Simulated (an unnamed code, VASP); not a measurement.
# CdS in two plane-wave programs, part 2 of 2

Wanted: the spread between two codes on one cell, functional and k mesh.

VASP 6.6.1 and the unnamed code.

So far: Set-up; VASP: band structure, HSE06; the unnamed code: band structure, HSE06.

## Step 4: Differences

Known differences besides the PAW data sets themselves: exact exchange at q = 0 is treated differently, which shows on coarse meshes; VASP keeps PBE cores, the unnamed code makes them for the functional; the data sets hold 26 valence electrons in the unnamed code (default PAW (the set named soft_2) files) and 18 in VASP; the cutoff is 420 eV in the unnamed code and 350 eV in VASP; VASP takes a coarser grid for exact exchange (PRECFOCK = Fast). Total energies have different zeros and are not compared.

Both answers:

```tsv
quantity	unnamed code	VASP	difference
gap over the path points (eV)	1.238	1.210	+0.027
```

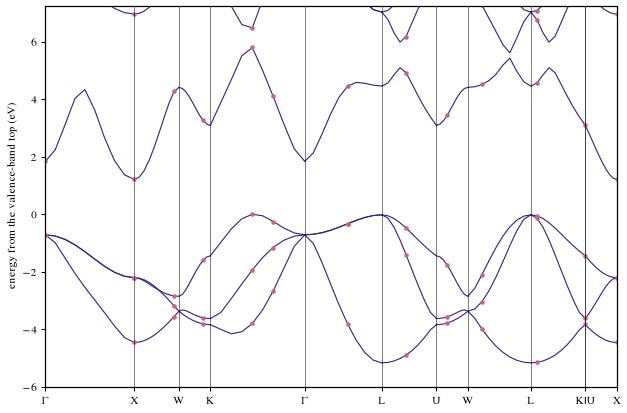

Bands from VASP (lines) and levels from the unnamed code (dots). Dots without a line are higher empty bands that the VASP plot leaves out.

Levels at points of the path, from each program's valence-band top (eV; 4 filled, then empty):

```tsv
k (reciprocal lattice)	unnamed code	VASP
0.000 0.000 0.000	-8.84 -0.73 -0.73 -0.73 1.85 10.33 10.33	-8.79 -0.71 -0.71 -0.71 1.84 10.36 10.36
0.500 0.000 0.500	-7.85 -4.45 -2.21 -2.21 1.24 6.96 11.14	-7.81 -4.46 -2.20 -2.20 1.21 6.96 11.17
0.500 0.222 0.722	-8.05 -3.56 -3.17 -2.83 4.27 8.09 8.41	-8.01 -3.56 -3.18 -2.84 4.25 8.08 8.45
0.403 0.347 0.750	-8.13 -3.81 -3.59 -1.59 3.27 7.68 9.77	-8.09 -3.81 -3.60 -1.59 3.25 7.70 9.79
0.208 0.208 0.417	-8.65 -3.79 -1.93 0.00 5.80 6.48 7.95	-8.60 -3.80 -1.93 0.00 5.79 6.48 7.96
0.125 0.125 0.250	-8.76 -2.66 -1.16 -0.26 4.10 8.54 8.55	-8.71 -2.66 -1.15 -0.25 4.09 8.56 8.59
0.278 0.278 0.278	-8.74 -3.81 -0.34 -0.34 4.46 7.92 8.32	-8.69 -3.81 -0.33 -0.33 4.45 7.94 8.33
0.556 0.389 0.556	-8.62 -4.88 -1.41 -0.48 4.92 6.18 7.91	-8.57 -4.89 -1.41 -0.48 4.92 6.19 7.92
0.583 0.250 0.667	-8.12 -3.78 -3.56 -1.75 3.44 7.71 9.50	-8.08 -3.78 -3.57 -1.75 3.43 7.74 9.50
0.500 0.306 0.694	-8.19 -3.97 -3.04 -2.10 4.52 7.26 8.89	-8.15 -3.98 -3.04 -2.10 4.51 7.27 8.94
```

Among the levels compared (up to four filled and three empty ones at each point), filled levels agree within 49 meV and empty ones within 46 meV.

## Step 5: unnamed code: band structure, PBE0

Levels along a path test the potential and the projectors away from the mesh points.

Contents of input.yaml:

```yaml
crystal:
  lattice:
    - [0.0, 2.753244, 2.753244]
    - [2.753244, 0.0, 2.753244]
    - [2.753244, 2.753244, 0.0]
  atoms:
    - { symbol: Cd, position: [0.0, 0.0, 0.0] }
    - { symbol: S, position: [0.5, 0.5, 0.5] }
hamiltonian:
  xc: pbe0
  pseudopotentials: { kind: paw }
kpoints:
  mp_grid: { grid: [5, 5, 5] }
  band_path:
    path:
      - [0.0, 0.0, 0.0]
      - [0.5, 0.0, 0.5]
      - [0.5, 0.22222, 0.72222]
      - [0.40278, 0.34722, 0.75]
      - [0.20833, 0.20833, 0.41667]
      - [0.125, 0.125, 0.25]
      - [0.27778, 0.27778, 0.27778]
      - [0.55556, 0.38889, 0.55556]
      - [0.58333, 0.25, 0.66667]
      - [0.5, 0.30556, 0.69444]
      - [0.48611, 0.48611, 0.52778]
      - [0.625, 0.25, 0.625]
      - [0.5, 0.0, 0.5]
    npoints: 1
scf:
  occupations: { method: gaussian, width: 0.03 }
  n_extra_bands: 7
output:
  forces: true
  stress: true
  eigenvalues: true
```

On the command line:

```sh
$ dft run input.yaml --threads 4 --pin off --max-ram 9216MiB --backend cpu --events-out ev --progress --plain --runs-dir out
```

Numbers of over 12 decimals in the logs are rounded to 6 here.

Log:

```text
[...]
Crystal: 2 atoms, lattice volume = 41.741 Å³
Basis set: ecut = 420 eV, 869 PW (Γ), exchange–correlation on 54×54×54 points (8 copies of the dense FFT grid, shifted against one another)
Bands: 20, of which v1, the nominal top of the filled ones, is band 13 counted from 1 (12 counted from 0)
Symmetry: 48 space group operations
[...]
k-points: 10 of 125
[...]
--- Band table (eV; the first three rows and the last of 10) ---
  k-point 0: bands = [... 9 lower, -0.4850, 7.6764, 7.6764, 7.6764, 10.9042, 19.4620, 19.4620, 19.4620, ... 3 higher]
  k-point 1: bands = [... 9 lower, -0.4232, 5.5134, 7.9033, 7.9033, 12.9491, 17.4364, 18.3569, 18.3569, ... 3 higher]
  k-point 2: bands = [... 9 lower, -0.3163, 3.4887, 8.3194, 8.3194, 13.6189, 16.4077, 16.4077, 17.2384, ... 3 higher]
  k-point 9: bands = [... 9 lower, 0.0749, 4.3523, 5.5247, 6.5261, 13.3600, 16.6295, 17.3028, 18.9780, ... 3 higher]
[key lines of the parts left out:]
Free energy (F): -9161.446131 eV
Fermi energy:    9.628661 eV
P = ⅓ Tr σ = -2.2656 GPa (-22.656 kbar)
```

Wall time 21 s (4 threads of Arm Neoverse V2, shared host); peak memory 0.83 GiB; 76 s of CPU time.

## Step 6: VASP: band structure, PBE0

The same cell, functional, mesh and smearing now go to VASP, with its own data sets and cutoff.

Contents of INCAR:

```
SYSTEM = CdS
PREC = Accurate
ENCUT = 350
EDIFF = 1E-06
NELM = 100
ISMEAR = 0
SIGMA = 0.03
LREAL = .FALSE.
ALGO = Normal
LHFCALC = .TRUE.
AEXX = 0.25
GGA = PE
LASPH = .TRUE.
NBANDS = 15
PRECFOCK = Fast
HFRCUT = -1
LORBIT = 11
LWAVE = .FALSE.
LCHARG = .FALSE.
KPAR = 4
```

Contents of POSCAR:

```
CdS
1.0
    0.0000000000      2.7532440000      2.7532440000
    2.7532440000      0.0000000000      2.7532440000
    2.7532440000      2.7532440000      0.0000000000
Cd S
1 1
Direct
    0.0000000000      0.0000000000      0.0000000000
    0.5000000000      0.5000000000      0.5000000000
```

Contents of KPOINTS:

```
Automatic mesh
0
Gamma
5 5 5
0 0 0
```

Contents of KPOINTS_OPT:

```
Line mode
10
Line-mode
Reciprocal
  0.00000000   0.00000000   0.00000000 GAMMA
  0.50000000   0.00000000   0.50000000 X

  0.50000000   0.00000000   0.50000000 X
  0.50000000   0.25000000   0.75000000 W

  0.50000000   0.25000000   0.75000000 W
  0.37500000   0.37500000   0.75000000 K

  0.37500000   0.37500000   0.75000000 K
  0.00000000   0.00000000   0.00000000 GAMMA

  0.00000000   0.00000000   0.00000000 GAMMA
  0.50000000   0.50000000   0.50000000 L

  0.50000000   0.50000000   0.50000000 L
  0.62500000   0.25000000   0.62500000 U

  0.62500000   0.25000000   0.62500000 U
  0.50000000   0.25000000   0.75000000 W

  0.50000000   0.25000000   0.75000000 W
  0.50000000   0.50000000   0.50000000 L

  0.50000000   0.50000000   0.50000000 L
  0.37500000   0.37500000   0.75000000 K

  0.62500000   0.25000000   0.62500000 U
  0.50000000   0.00000000   0.50000000 X
```

PAW data sets: Cd and S (PBE family, release 64).

On the command line:

```sh
$ mpirun -np 4 vasp_std
```

Log:

```text
[banner, memory and clock lines left out]
running    4 mpi-ranks, on    1 nodes
[...]
LDA part: xc-table for (Slater+PW92), standard interpolation
 found WAVECAR, reading the header
 POSCAR, INCAR and KPOINTS ok, starting setup
[...]
HFRCUT set to (new)   10.759576
 reading WAVECAR
 the WAVECAR file was read successfully
 initial charge from wavefunction
 entering main loop
       N       E                     dE             d eps       ncg     rms          rms(c)
DAV:   1    -0.788721979377E+01   -0.78872E+01   -0.11316E+00   321   0.115E+01    0.306E+00
DAV:   2    -0.788980316169E+01   -0.25834E-02   -0.73002E-02   349   0.351E+00    0.169E+00
DAV:   3    -0.788095360008E+01    0.88496E-02   -0.15568E-02   377   0.147E+00    0.101E+00
DAV:   4    -0.787964860769E+01    0.13050E-02   -0.31973E-03   356   0.551E-01    0.653E-01
[...]
DAV:   9    -0.787938161203E+01    0.44284E-05   -0.15810E-06   321   0.102E-02    0.391E-02
DAV:  10    -0.787937992373E+01    0.16883E-05   -0.43241E-07   185   0.628E-03    0.224E-02
DAV:  11    -0.787937924733E+01    0.67640E-06   -0.18785E-07   185   0.434E-03
   1 F= -.78793792E+01 E0= -.78793792E+01  d E =-.559583E-12
 Start KPOINTS_OPT (optional k-point list driver)
k-point batch [1-10\100]
       N       E                     dE             ncg
DAV:   1     0.251280341044E+03   -0.21824E+04      308
DAV:   2    -0.892488058130E+03   -0.11438E+04      349
DAV:   3    -0.943356719571E+03   -0.50869E+02      377
DAV:   4    -0.943903395311E+03   -0.54668E+00      391
DAV:   5    -0.943906789219E+03   -0.33939E-02      384
DAV:   6    -0.943906818998E+03   -0.29779E-04      370
DAV:   7    -0.943906819444E+03   -0.44558E-06      298
[...]
k-point batch [91-100\100]
       N       E                     dE             ncg
DAV:   1     0.140586484879E+03   -0.54674E+04      316
DAV:   2    -0.940236498685E+03   -0.10808E+04      377
DAV:   3    -0.986413382077E+03   -0.46177E+02      356
DAV:   4    -0.986881994253E+03   -0.46861E+00      384
DAV:   5    -0.986885232573E+03   -0.32383E-02      391
DAV:   6    -0.986885260320E+03   -0.27747E-04      370
DAV:   7    -0.986885260683E+03   -0.36322E-06      290
```

Parts of OUTCAR (step 6):

```text
 POSITION                                       TOTAL-FORCE (eV/Angst)
 -----------------------------------------------------------------------------------
      0.00000      0.00000      0.00000         0.000000     -0.000000     -0.000000
      2.75324      2.75324      2.75324         0.000000      0.000000      0.000000
 -----------------------------------------------------------------------------------
    total drift:                                0.000000     -0.000000     -0.000000

  FREE ENERGIE OF THE ION-ELECTRON SYSTEM (eV)
  ---------------------------------------------------
  free  energy   TOTEN  =        -7.8793792473 eV

  energy  without entropy=       -7.8793792473  energy(sigma->0) =       -7.87937925

[... 2 parts as in an earlier step ...]

[... 1 further part left out ...]
[key lines of the parts left out:]
E-fermi :   1.9005
```

## Step 7: Differences

Compared:

```tsv
quantity	unnamed code	VASP	difference
gap over the path points (eV)	1.884	1.857	+0.026
```

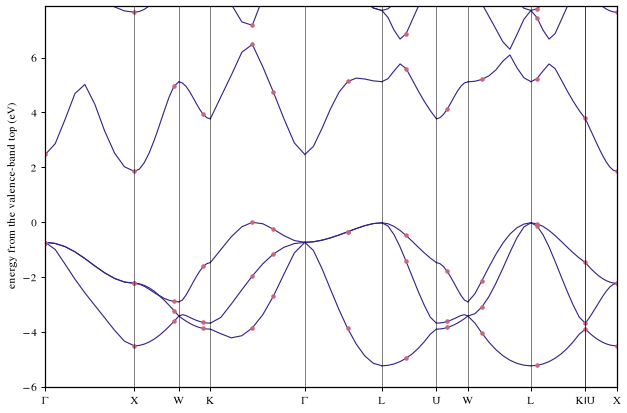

Bands from VASP (lines) and levels from the unnamed code (dots). Dots without a line are higher empty bands that the VASP plot leaves out.

Levels at points of the path, from each program's valence-band top (eV; 4 filled, then empty):

```tsv
k (reciprocal lattice)	unnamed code	VASP
0.000 0.000 0.000	-8.90 -0.74 -0.74 -0.74 2.49 11.05 11.05	-8.85 -0.73 -0.73 -0.73 2.47 11.07 11.07
0.500 0.000 0.500	-7.91 -4.50 -2.23 -2.23 1.88 7.66 11.85	-7.87 -4.50 -2.22 -2.22 1.86 7.66 11.89
0.500 0.222 0.722	-8.10 -3.61 -3.22 -2.88 4.98 8.80 9.12	-8.06 -3.61 -3.22 -2.89 4.96 8.80 9.16
0.403 0.347 0.750	-8.19 -3.86 -3.64 -1.61 3.95 8.38 10.48	-8.15 -3.87 -3.65 -1.61 3.93 8.41 10.51
0.208 0.208 0.417	-8.70 -3.85 -1.96 0.00 6.49 7.19 8.65	-8.65 -3.85 -1.96 0.00 6.49 7.18 8.66
0.125 0.125 0.250	-8.81 -2.70 -1.17 -0.26 4.77 9.25 9.25	-8.76 -2.70 -1.16 -0.25 4.75 9.27 9.29
0.278 0.278 0.278	-8.79 -3.86 -0.35 -0.35 5.14 8.63 9.02	-8.74 -3.87 -0.35 -0.35 5.13 8.66 9.04
0.556 0.389 0.556	-8.67 -4.95 -1.43 -0.48 5.61 6.87 8.61	-8.62 -4.96 -1.43 -0.48 5.60 6.88 8.62
0.583 0.250 0.667	-8.18 -3.83 -3.61 -1.77 4.13 8.42 10.22	-8.13 -3.84 -3.62 -1.77 4.11 8.45 10.22
0.500 0.306 0.694	-8.25 -4.03 -3.08 -2.12 5.23 7.96 9.61	-8.20 -4.04 -3.09 -2.13 5.21 7.97 9.65
```

Among the levels compared (up to four filled and three empty ones at each point), filled levels agree within 52 meV and empty ones within 46 meV.

## Step 8: What came out

```
difference in gap over the path points (band structure, HSE06) : 0.027 eV
difference in gap over the path points (band structure, PBE0)  : 0.026 eV
```

**Reading.** The difference in gap over the path points is 0.027 eV (band structure, HSE06), within the 0.08 eV picked in this series as the mark of a large difference. How closely two codes agree says nothing of how well the functional describes the real material.

[Lines on the potential files, build, host, timing and source positions are cut from VASP's logs without a mark.]

[Logs are printed without paths, hosts, clocks, repeated set-up lines and the standing remarks that a program may print on its own settings, such as how far it seeks lower states.]

[Hosts, paths, dates, database ids (printed as entryN), source tags and the programs' standing remarks are cut or masked in the printed files.]
